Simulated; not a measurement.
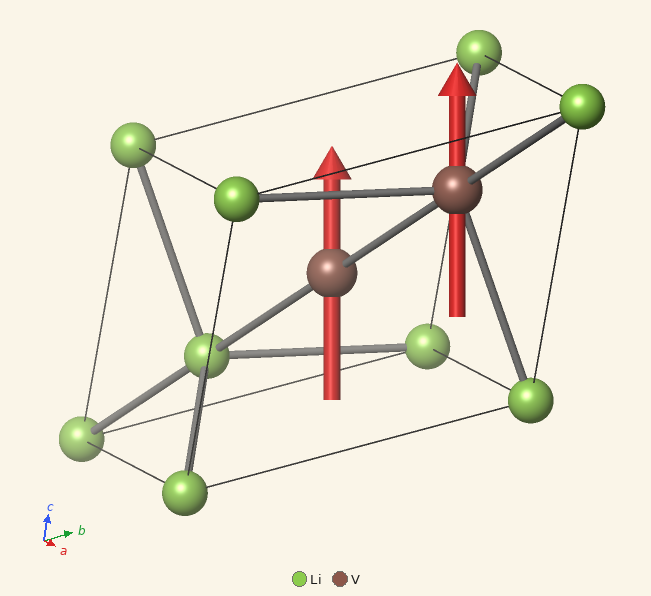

The image is a ball-and-stick drawing of a crystal, viewed slightly off an axis. The lines enclose the simulation cell; boundary atoms appear with their images. Arrows are the site magnetic moments above 0.25 μB; longer means larger, and red and blue are up and down (without spin-orbit coupling the axis itself is arbitrary).

This is the state reached for LiV. All computed values are from DFT PBEsol, scalar-relativistic, plane waves, PAW. Settings: E_cut = 420 eV, 12×12×12 k-mesh, Gaussian smearing of 0.1 eV, collinear spins.

Q: Name the magnetic order and give the moments.

A: Ferromagnetic (within this cell). Site moments: 2 V +1.6 μB. The net spin moment of the whole cell is 4.0 μB, including what lies between the atoms and on sites without an arrow.

The initial geometry was a structure as deposited in the Crystallography Open Database, with elements exchanged, so it need not be a known form of the compound. The geometry is the end of a relaxation with DFT PBEsol, scalar-relativistic, plane waves, PAW.

Timing: the PBEsol cell relaxation behind this (4 atoms in its input) needed 6.5 s (wall time) on one thread of AMD EPYC 9R45 (Zen 5), with a peak memory of 0.49 GiB. Command: `dft run input.yaml --threads 1 --pin off --max-ram 2560MiB --backend cpu --events-out ev --progress --plain --runs-dir out`. The host was shared, and the program was a development build.
